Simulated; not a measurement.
System: MgSe, space group Fm-3m (No. 225).

Structure:
```
CELL_PARAMETERS angstrom
0.00000 2.72550 2.72550
2.72550 0.00000 2.72550
2.72550 2.72550 0.00000
ATOMIC_POSITIONS crystal
Mg 0.00000 0.00000 0.00000
Se 0.50000 0.50000 0.50000
```

How it was computed, with an electronic-structure code: deformation of a crystal at fixed volume, lengths along the axis scaled against those across it, fractional coordinates fixed, by plane-wave density functional theory with PAW datasets, free energies less that of the undisturbed cell, pressure positive in compression; scalar-relativistic. Level: r2SCAN, no spin polarisation.

- wave cutoff: 500 eV
- k mesh: 10×10×10
- occupations: Gaussian
- smearing width: 0.05 eV
- k shift: (0, 0, 0) (mesh steps)
- start: as given
- path: trigonal
- axis direction: (0.5774, 0.5774, 0.5774) (Cartesian unit vector)

Describe the result: the energy change and pressure against relative axial ratio. The relative axial ratio takes the values 0.50, 0.60, 0.71, 0.85, 0.93, 1.00, 1.08, 1.20, 1.41, 1.70, 2.00.

The energy change is 667 meV/atom at relative axial ratio 0.50 and 1492 meV/atom at 2.00; the lowest computed point is at relative axial ratio 1.00 (0 meV/atom). The pressure goes from −0.030 GPa at relative axial ratio 0.50 to 3.077 GPa at 2.00, not monotonically.

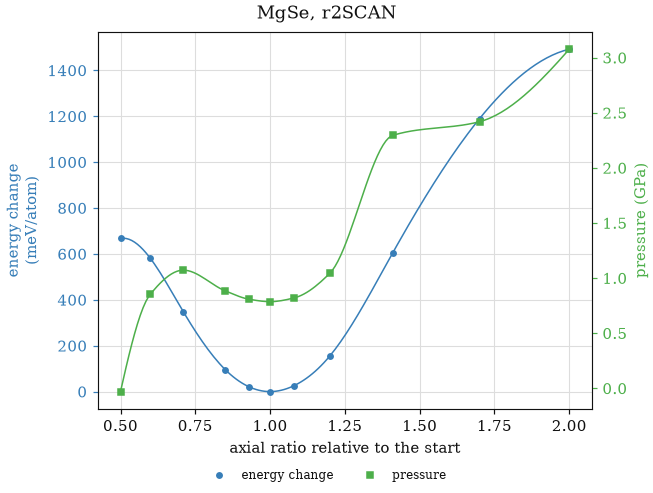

Caveats: gap closes along the scan on a mesh chosen for the insulator; reference crystal is not relaxed.

Run times: 11 of the runs behind this (r2SCAN single point; inputs of 2 atoms) took 4.8 to 16 s of wall time each (median 11 s), on one thread of Arm Neoverse V1. Launch command: `dft run input.yaml --threads 1 --pin off --max-ram 2560MiB --backend cpu --events-out ev --progress --plain --runs-dir out`. The hosts were shared with other jobs. The program was a development build.
